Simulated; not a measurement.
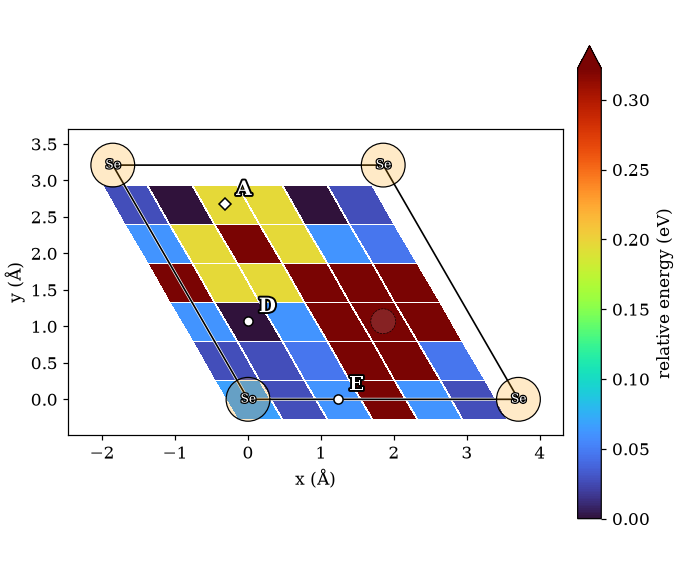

F on a two-dimensional sheet of PtSe₂ (1T type) (3 atoms of substrate and one adsorbate in a 1 × 1 cell). 
- F is moved over the surface cell; relaxed at each place: the height of the adsorbate's atoms; substrate rigid; the origin of the map has the adsorbate above Se3.
- Places are given modulo a cell vector. The map is drawn in real space over the plane of the surface.
- The grid has 6 × 6 points; 10 points were computed and 26 follow by symmetry.
- All energies are given in eV relative to the lowest grid point.
- Energies and slopes of some neighbouring points disagree (a jump in structure or state, or too coarse a mesh). The magnetic moment jumps between some neighbouring points. With one adsorbate in each 1 × 1 cell, its nearest image is 3.7 Å away, so neighbouring adsorbates interact.
- Computed with DFT PBE+D3(BJ), scalar-relativistic, plane waves, PAW. Settings: cutoff 420 eV, k-mesh 9×9×1, gaussian smearing 0.05 eV, spin-polarised.

Drawn: one coloured cell a grid point, labelled circles for the atoms of the top layer and small ones for the second layer, the outline of one cell of the plane, one colour for all values above the top of the scale, lettered points.

Rank the lettered points by energy, lowest first.

Answer. D (0.000 eV), E (0.061 eV), A (0.196 eV).

PAW datasets: the set soft_1.

Timing: the run behind this (4 atoms in its input) needed 42 min of wall time on one thread of Arm Neoverse V1. Launch command: `dft run input.yaml --threads 1 --pin off --max-ram 3072MiB --backend cpu --events-out ev --progress --plain --runs-dir out`. The host was shared, so the time is rough. The program was a development build.
